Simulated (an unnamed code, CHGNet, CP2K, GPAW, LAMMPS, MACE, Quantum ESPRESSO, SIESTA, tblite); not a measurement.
**Running glassy 62SiO2-21K2O-18CaO (mol %) (110 atoms) with SIESTA**

Aim: run glassy 62SiO2-21K2O-18CaO (mol %) (110 atoms) in SIESTA and see how near its forces come to a plane-wave reference.

Program: SIESTA 5.4.2. Level of theory: the method is named at each step. Results are calculated unless marked as measured.

**1. Set-up**

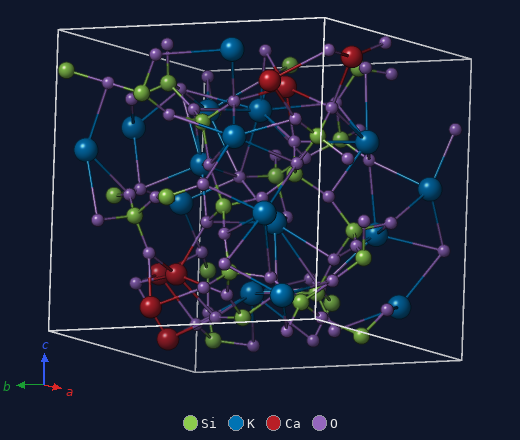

The cell as given, from a free direction (silicon green, potassium blue, calcium red, oxygen purple). Some periodic images of atoms are drawn too.

The cell holds 110 atoms: 24 Si, 16 K, 7 Ca and 63 O. Cell: a = 11.833 Å, b = 11.833 Å, c = 11.833 Å, α = 90.0°, β = 90.0°, γ = 90.0°. 110 atoms (24 Si, 16 K, 7 Ca, 63 O) placed at random at 2.52 g/cm³, melted at 4000 K for 10 ps at fixed volume with the Morse and Coulomb pair potential with partial charges (Pedone, Malavasi, Menziani, Cormack and Segre, J. Phys. Chem. B 110, 11780 (2006)). Quenched from 4000 K to 300 K at 10 K/ps and fixed volume, held 10 ps at zero pressure.

The yardstick, on the same geometry:

| Quantity | Value |
| --- | --- |
| method | Kohn-Sham DFT, PBE, SSSP efficiency 1.3.0 pseudopotentials, plane waves (Quantum ESPRESSO 7.5); sssp-pbe-1.3.0-efficiency, cutoffs 60/480 Ry, Γ point |
| r.m.s. force component | 1.454 eV/Å |
| longest force | 6.839 eV/Å |
| pressure | 6.529 GPa |
| gap (highest filled to lowest empty level) | 2.231 eV |
| time | 13 min on 2 MPI ranks of Arm Neoverse V2, shared host |
| CPU time | 25 min |

**2. PBE, DZP, shift 0.01 Ry, mesh 500 Ry**

Method: Kohn-Sham DFT, PBE, PseudoDojo 0.4.1 norm-conserving pseudopotentials (converted to PSML), numerical atomic orbitals (DZP), diagonalisation.

The .psml files are PseudoDojo norm-conserving potentials that we converted to this format, checked against plane waves on the same files for H, C, O, Si, Ge and Ca alone.

Input file input.fdf:

```
SystemLabel cell
NumberOfAtoms 110
NumberOfSpecies 4
%block ChemicalSpeciesLabel
  1 14 Si
  2 19 K
  3 20 Ca
  4 8 O
%endblock ChemicalSpeciesLabel
LatticeConstant 1.0 Ang
%block LatticeVectors
  11.83285 0.00000 0.00000
  0.00000 11.83285 0.00000
  0.00000 0.00000 11.83285
%endblock LatticeVectors
PAO.BasisSize DZP
PAO.EnergyShift 0.01 Ry
XC.Functional GGA
XC.Authors PBE
MeshCutoff 500 Ry
%block kgrid_Monkhorst_Pack
  1 0 0 0.0
  0 1 0 0.0
  0 0 1 0.0
%endblock kgrid_Monkhorst_Pack
SolutionMethod diagon
OccupationFunction FD
ElectronicTemperature 580 K
SCF.Mixer.Method Pulay
SCF.Mixer.Weight 0.15
SCF.Mixer.History 8
SCF.Mix Hamiltonian
MaxSCFIterations 300
SCF.DM.Tolerance 1e-04
SCF.H.Tolerance 1.0e-3 eV
WriteForces T
Write.HirshfeldPop T
Write.VoronoiPop T
Write.DM F
Write.H F
XML.Write F
AtomicCoordinatesFormat Fractional
%block AtomicCoordinatesAndAtomicSpecies
  0.94377 0.46350 0.20048 1
  0.16916 0.78455 0.39691 1
  0.96069 0.94286 0.32980 1
  0.27915 0.60281 0.71624 1
  0.38714 0.79508 0.86739 1
  0.57266 0.14228 0.02791 1
  0.88899 0.87412 0.08543 1
  0.28838 0.48755 0.21512 1
  0.99751 0.96251 0.86279 1
  0.83825 0.63078 0.61507 1
  0.59944 0.19849 0.38266 1
  0.51612 0.55923 0.09710 1
  0.91827 0.63457 0.99365 1
  0.40890 0.05272 0.26108 1
  0.29137 0.17372 0.65417 1
  0.84470 0.39442 0.72716 1
  0.00987 0.57846 0.42952 1
  0.68751 0.37937 0.19512 1
  0.34038 0.95908 0.49486 1
  0.75640 0.28713 0.94647 1
  0.45825 0.34920 0.55804 1
  0.35229 0.25068 0.11377 1
  0.36396 0.56023 0.44604 1
  0.03803 0.69960 0.78241 1
  0.14025 0.40434 0.64075 2
  0.89592 0.27907 0.41443 2
  0.07093 0.92022 0.60692 2
  0.09266 0.17815 0.09793 2
  0.52198 0.99546 0.74605 2
  0.61819 0.57593 0.80014 2
  0.86283 0.06351 0.55161 2
  0.50049 0.72257 0.61022 2
  0.73028 0.83341 0.82244 2
  0.68175 0.89634 0.51474 2
  0.66834 0.53438 0.43197 2
  0.86488 0.16735 0.16476 2
  0.64368 0.18327 0.68233 2
  0.15008 0.28697 0.38378 2
  0.15257 0.42899 0.93268 2
  0.75840 0.66208 0.21513 2
  0.29809 0.05922 0.91308 3
  0.67622 0.96851 0.28033 3
  0.00608 0.20208 0.79972 3
  0.42472 0.76279 0.23672 3
  0.42596 0.37509 0.84362 3
  0.57279 0.86904 0.04623 3
  0.17210 0.71462 0.09113 3
  0.65025 0.29784 0.29858 4
  0.28262 0.48777 0.78068 4
  0.37939 0.17373 0.75987 4
  0.10547 0.67218 0.44542 4
  0.51524 0.38556 0.67423 4
  0.83792 0.28127 0.65311 4
  0.90559 0.93603 0.96540 4
  0.93752 0.74990 0.06958 4
  0.55935 0.68505 0.10911 4
[... 50 atom lines left out ...]
  0.47805 0.94319 0.22114 4
  0.22750 0.75837 0.27954 4
  0.93679 0.52537 0.07740 4
  0.75699 0.86763 0.12058 4
%endblock AtomicCoordinatesAndAtomicSpecies
```

Command:

```bash
OMP_NUM_THREADS=1 mpirun -np 4 siesta < input.fdf > output.txt
```

Log:

```text
Version         : 5.4.2
reinit: System Name:
reinit: System Label: cell
initatom: Reading input for the pseudopotentials and atomic orbitals ----------
Species number:   1 Atomic number:   14 Label: Si
Species number:   2 Atomic number:   19 Label: K
Species number:   3 Atomic number:   20 Label: Ca
Species number:   4 Atomic number:    8 Label: O
Ground state valence configuration (from tables):   3s02  3p02  3d00  4f00
Ground state valence configuration (from tables):   4s01  4p00  3d00  4f00
Ground state valence configuration (from tables):   4s02  4p00  3d00  4f00
Ground state valence configuration (from tables):   2s02  2p04  3d00  4f00
---- Processing specs for species: Si
GGA--PBE XC_GGA_X_PBE--XC_GGA_C_PBE pb
---- Processing specs for species: K
GGA--PBE XC_GGA_X_PBE--XC_GGA_C_PBE pb
Semicore shell(s) with  8 electrons included in the valence for K
---- Processing specs for species: Ca
GGA--PBE XC_GGA_X_PBE--XC_GGA_C_PBE pb
Semicore shell(s) with  8 electrons included in the valence for Ca
---- Processing specs for species: O
GGA--PBE XC_GGA_X_PBE--XC_GGA_C_PBE pb
Semicore shell(s): 3s 3p
Fallback to non-perturbative polarization scheme for K
Please see the manual if this is not desired in principle
Semicore shell(s): 3s 3p
Fallback to non-perturbative polarization scheme for Ca
Please see the manual if this is not desired in principle
Si pseudopotential only contains V_ls up to l=2 -- lmxkb reset.
O pseudopotential only contains V_ls up to l=2 -- lmxkb reset.
Using PAO.SplitTailNorm
%block ChemicalSpeciesLabel
    1   14 Si                      # Species index, atomic number, species label
    2   19 K                       # Species index, atomic number, species label
    3   20 Ca                      # Species index, atomic number, species label
    4    8 O                       # Species index, atomic number, species label
%endblock ChemicalSpeciesLabel
%block PAO.Basis                 # Define Basis set
[... lines left out ...]
Total number of electrons:   688.000000
[... lines left out ...]
        0.000000   11.832850    0.000000
        0.000000    0.000000   11.832850
outcell: Cell vector modules (Ang)   :   11.832850   11.832850   11.832850
outcell: Cell angles (23,13,12) (deg):     90.0000     90.0000     90.0000
outcell: Cell volume (Ang**3)        :   1656.7923
Gamma-point calculation with interaction between periodic images
Some features might not work optimally:
Gamma-point calculation with interaction between periodic images
Some features might not work optimally:
e.g. DM initialization from atomic data
e.g. DM initialization from atomic data
new_DM -- step:     1
Initializing Density Matrix...
Attempting to read DM from file... Failed...
DM filled with atomic data:
InitMesh: MESH = 160 x 160 x 160 = 4096000
InitMesh: Mesh cutoff (required, used) =   500.000   505.316 Ry
stepf: Fermi-Dirac step function
        iscf     Eharris(eV)        E_KS(eV)     FreeEng(eV)     dDmax    Ef(eV) dHmax(eV)
   scf:    1   -51264.358479   -51542.755421   -51542.755421  1.712529 -7.568730 13.436123
   scf:    2   -51651.093923   -51601.344387   -51601.344387  0.146645 -4.800849  8.519130
   scf:    3   -51645.010084   -51637.007271   -51637.007271  0.239789 -4.759358  1.988834
[...]
scf:   11   -51638.295543   -51638.295538   -51638.295540  0.000302 -4.873752  0.001181
   scf:   12   -51638.295539   -51638.295539   -51638.295541  0.000073 -4.873554  0.000430
SCF Convergence by DM+H criterion
max |DM_out - DM_in|         :     0.0000725893
max |H_out - H_in|      (eV) :     0.0004300954
SCF cycle converged after 12 iterations
Using DM_out to compute the final energy and forces
siesta: E_KS(eV) =           -51638.2955
siesta: E_KS - E_eggbox =    -51638.2955
siesta: Atomic forces (eV/Ang):
     1    0.347626    2.206587    0.196393
     2   -0.437715   -0.601325   -1.699121
     3    1.111325    2.176968   -1.279128
[...]
109    0.499861    0.687065   -0.867814
   110   -1.279028    0.049304    0.349889
----------------------------------------
   Tot   -0.008437   -0.002946   -0.005350
----------------------------------------
   Max    6.914749
   Res    1.598887    sqrt( Sum f_i^2 / 3N )
----------------------------------------
   Max    6.914749    constrained
Stress tensor Voigt[x,y,z,yz,xz,xy] (kbar):     -112.00      -89.94      -71.66       14.35       -1.51        3.60
(Free)E + p*V (eV/cell)   -51543.9838
Target enthalpy (eV/cell)   -51638.2955
siesta: Program's energy decomposition (eV):
siesta: Ebs     =    -11703.010937
siesta: Eions   =     82283.949988
siesta: Ena     =     17192.171869
siesta: Ekin    =     27660.125153
siesta: Enl     =     -1853.439896
siesta: DEna    =       140.140683
siesta: DUscf   =        50.749278
siesta: Ex      =    -11689.072034
siesta: Ec      =      -855.020603
siesta: Exc     =    -12544.092637
siesta: Eharris =    -51638.295539
siesta: Etot    =    -51638.295539
siesta: FreeEng =    -51638.295541
siesta: Final energy (eV):
siesta:  Band Struct. =  -11703.010937
siesta:       Kinetic =   27660.125153
siesta:       Hartree =   15833.394129
siesta:         Exch. =  -11689.072034
siesta:         Corr. =    -855.020603
siesta:   Exch.-corr. =  -12544.092637
siesta:  Ion-electron =  -57826.262752
siesta:       Ion-ion =  -24761.459431
siesta:         Total =  -51638.295539
siesta:         Fermi =      -4.873554
siesta: Stress tensor (static) (eV/Ang**3):
siesta:    -0.069907    0.002249   -0.000944
siesta:     0.002249   -0.056138    0.008958
siesta:    -0.000944    0.008958   -0.044727
siesta: Cell volume =       1656.792338 Ang**3
siesta: Pressure (static):
siesta:                Solid            Molecule  Units
siesta:           0.00061998          0.00084948  Ry/Bohr**3
siesta:           0.05692431          0.07799527  eV/Ang**3
siesta:          91.20280178        124.96220649  kBar
    Orbital volume contribution        =          69.977694 eV
    (Free)E + p_basis*V_orbitals       =      -51568.317848 eV
    (Free)Eharris+ p_basis*V_orbitals  =      -51568.317848 eV
Hirshfeld Atomic Populations:
Atom #   charge [q] valence [e]  Species
     1     0.341260    3.658740  Si
     2     0.375127    3.624873  Si
     3     0.284074    3.715926  Si
[...]
25     0.266614    8.733386  K
    26     0.343828    8.656172  K
    27     0.332024    8.667976  K
[...]
41     0.511597    9.488403  Ca
    42     0.514459    9.485541  Ca
    43     0.507456    9.492544  Ca
[...]
48    -0.183657    6.183657  O
    49    -0.376889    6.376889  O
    50    -0.348656    6.348656  O
[...]
--------------------
 Total     0.000009
Voronoi Atomic Populations:
Atom #   charge [q] valence [e]  Species
[...]
23     0.485785    3.514215  Si
    24     0.503590    3.496410  Si
[...]
39     0.326313    8.673687  K
    40     0.302974    8.697026  K
[...]
46     0.451827    9.548173  Ca
    47     0.547164    9.452836  Ca
[...]
109    -0.215048    6.215048  O
   110    -0.385527    6.385527  O
--------------------
 Total     0.000009
```

Banners, paths, timers and routine set-up lines are dropped from the logs unmarked, and long logs keep their key lines alone; longer cuts are marked.

Against the reference:

```yaml
r_m_s_force_component: 1.599 eV/Å
r_m_s_difference_of_force_components: 247.5 meV/Å
longest_difference_of_force_vectors: 999.6 meV/Å
force_difference_over_r_m_s_force: 17.02 %
slope_of_forces_against_the_reference_s: 1.09
correlation_of_force_components: 0.9913
spacing_of_highest_filled_and_lowest_empty_level: 1.389 eV
gap_difference: -0.8418 eV
pressure: 9.12 GPa
pressure_difference: 2.591 GPa
```

Length of the force difference by element (eV/Å):

```csv
element,atoms,mean,most
Ca,7,0.61,1.00
K,16,0.33,0.55
O,63,0.38,0.81
Si,24,0.36,0.62
```

Levels nearest the highest filled one (eV from it): -0.94, -0.91, -0.86, -0.85, -0.81, -0.78, -0.71, -0.70, -0.52, -0.32, -0.20, 0.00, 1.39, 2.13, 3.07, 3.73, 4.04, 4.12, 4.36, 4.52, 4.65, 4.75, 4.96, 5.06.

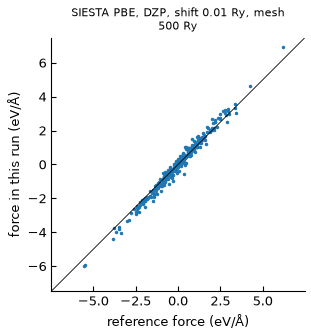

Force components against those of the reference; the line marks equality.

The surroundings of O79, whose charge lies farthest from its element's mean, nearest first, numbered as they follow in the input and with coordinates relative to it.

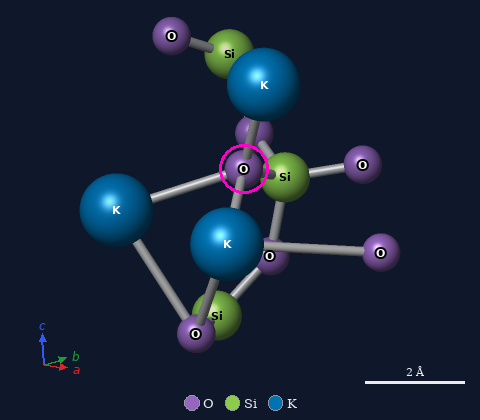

The atoms of the table, within 3.5 Å (arrows a, b, c point along x, y, z); some may hide others; the central atom is ringed.

```csv
atom,x,y,z,distance (Å),bonds,Hirshfeld charge (e),Fx,Fy,Fz (eV/Å)
O79,0.00,0.00,0.00,0.00,4,-0.43,0.84,-2.18,0.50
Si17,-0.27,1.46,-0.47,1.56,4,0.34,2.63,-2.90,-3.76
K25,1.27,-0.60,2.02,2.46,7,0.27,-0.06,0.39,-0.27
O72,-1.56,1.94,0.19,2.50,3,-0.21,-5.98,2.50,3.34
O100,-0.66,1.33,-2.14,2.60,3,-0.23,-0.25,0.67,0.08
K38,1.38,-1.99,-1.02,2.63,6,0.37,0.92,-0.05,-0.35
K26,-1.62,-2.08,-0.65,2.72,7,0.34,-0.61,0.90,0.20
O51,0.86,2.57,-0.29,2.72,2,-0.20,1.66,0.83,1.14
Si1,-1.06,0.10,-3.19,3.36,4,0.34,0.35,2.21,0.20
O97,-0.33,-1.25,-3.22,3.47,5,-0.39,1.64,-3.28,0.62
O94,3.10,0.71,-1.49,3.51,3,-0.18,-2.54,-0.91,1.63
O61,-2.54,0.67,2.34,3.51,4,-0.17,-2.41,-0.70,-0.40
Si10,-2.31,2.08,1.72,3.55,4,0.38,2.15,2.03,-2.25
```

Forces lie 17 % from the reference's.

**3. PBE, SZP, shift 0.01 Ry, mesh 500 Ry**

Method: Kohn-Sham DFT, PBE, PseudoDojo 0.4.1 norm-conserving pseudopotentials (converted to PSML), numerical atomic orbitals (SZP), diagonalisation.

Changes to input.fdf since step 2:

```diff
@@ -15,3 +15,3 @@
 %endblock LatticeVectors
-PAO.BasisSize DZP
+PAO.BasisSize SZP
 PAO.EnergyShift 0.01 Ry
```

Command:

```bash
OMP_NUM_THREADS=1 mpirun -np 2 siesta < input.fdf > output.txt
```

Log:

```text
Version         : 5.4.2
reinit: System Name:
reinit: System Label: cell
initatom: Reading input for the pseudopotentials and atomic orbitals ----------
Species number:   1 Atomic number:   14 Label: Si
Species number:   2 Atomic number:   19 Label: K
Species number:   3 Atomic number:   20 Label: Ca
Species number:   4 Atomic number:    8 Label: O
Ground state valence configuration (from tables):   3s02  3p02  3d00  4f00
Ground state valence configuration (from tables):   4s01  4p00  3d00  4f00
[... lines left out ...]
        iscf     Eharris(eV)        E_KS(eV)     FreeEng(eV)     dDmax    Ef(eV) dHmax(eV)
[... lines left out ...]
SCF Convergence by DM+H criterion
[... lines left out ...]
SCF cycle converged after 12 iterations
[... lines left out ...]
   Max    7.618872
[... lines left out ...]
   Max    7.618872    constrained
Stress tensor Voigt[x,y,z,yz,xz,xy] (kbar):     -147.70     -124.98     -110.65       14.93        0.49        3.61
[... lines left out ...]
siesta: FreeEng =    -51606.548819
[... lines left out ...]
siesta:         Fermi =      -4.582656
[... lines left out ...]
siesta:           0.07975225          0.10125968  eV/Ang**3
siesta:         127.77719302        162.23588914  kBar
    Orbital volume contribution        =          57.882466 eV
    (Free)E + p_basis*V_orbitals       =      -51548.666353 eV
    (Free)Eharris+ p_basis*V_orbitals  =      -51548.666354 eV
Hirshfeld Atomic Populations:
Atom #   charge [q] valence [e]  Species
     1     0.338032    3.661968  Si
     2     0.371829    3.628171  Si
     3     0.276671    3.723329  Si
[...]
25     0.275482    8.724518  K
    26     0.348691    8.651309  K
    27     0.332598    8.667402  K
[...]
41     0.530531    9.469469  Ca
    42     0.535559    9.464441  Ca
    43     0.527219    9.472781  Ca
[...]
48    -0.192558    6.192558  O
    49    -0.369078    6.369078  O
    50    -0.341215    6.341215  O
[...]
--------------------
 Total    -0.000002
Voronoi Atomic Populations:
Atom #   charge [q] valence [e]  Species
[...]
23     0.525614    3.474386  Si
    24     0.558142    3.441858  Si
[...]
39     0.322523    8.677477  K
    40     0.301363    8.698637  K
[...]
46     0.449477    9.550523  Ca
    47     0.549863    9.450137  Ca
[...]
109    -0.256299    6.256299  O
   110    -0.366016    6.366016  O
--------------------
 Total    -0.000002
```

Against the reference:

| Item | Value |
| --- | --- |
| r.m.s. force component | 1.786 eV/Å |
| r.m.s. difference of force components | 451.6 meV/Å |
| longest difference of force vectors | 1626 meV/Å |
| force difference over r.m.s. force | 31.05 % |
| slope of forces against the reference's | 1.206 |
| correlation of force components | 0.9819 |
| gap (highest filled to lowest empty level) | 1.178 eV |
| gap difference | -1.053 eV |
| pressure | 12.78 GPa |
| pressure difference | 6.248 GPa |

This is a coarse setting, run to see what it loses.

Against the first run (17 %), the force difference from the reference is 31 %, with 967 basis functions against 1338: the smaller basis costs accuracy.

[end of part 1 of 2]

[Also dropped from logs without a mark: logging warnings of Python, and SIESTA's first energy breakdown and zero terms.]

[Logs are printed without paths, hosts, clocks, repeated set-up lines and the standing remarks that a program may print on its own settings, such as how far it seeks lower states.]

[Hosts, paths, dates, database ids (printed as entryN), source tags and the programs' standing remarks are cut or masked in the printed files.]
